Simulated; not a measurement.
# Mode Grüneisen parameters of KBr

KBr in the cubic space group Fm3̄m, with a = 6.706 Å. Phonons computed with PBE by linear response on a 4 × 4 × 4 mesh of wavevectors (a plane-wave cutoff of 420 eV and 8 × 8 × 8 k-points).

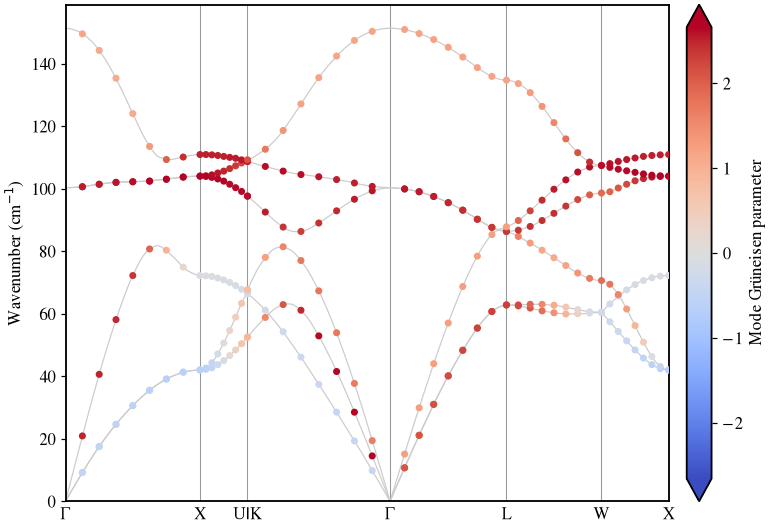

The Grüneisen parameter of a mode, −d ln ω / d ln V, tells how its frequency responds to a change of volume; here it comes from phonons at 98.5 and 101.5 % of the volume. Apart from Γ itself it runs on this path from −0.64 (between X and Γ, about 12 % of the way from X, 41.3 cm⁻¹) to 2.67 (between X and Γ, about 25 % of the way from X, 103 cm⁻¹). 22 % of the points are negative: these modes stiffen as the crystal expands, and where they dominate, at low temperature, they can make it contract on heating.

Run time: 2.6 min on 2 threads of Arm Neoverse V2, shared host (DFPT phonons, PBE, KBr, 2 atoms, k-mesh 8×8×8, cutoff 420 eV, q-mesh 4×4×4).
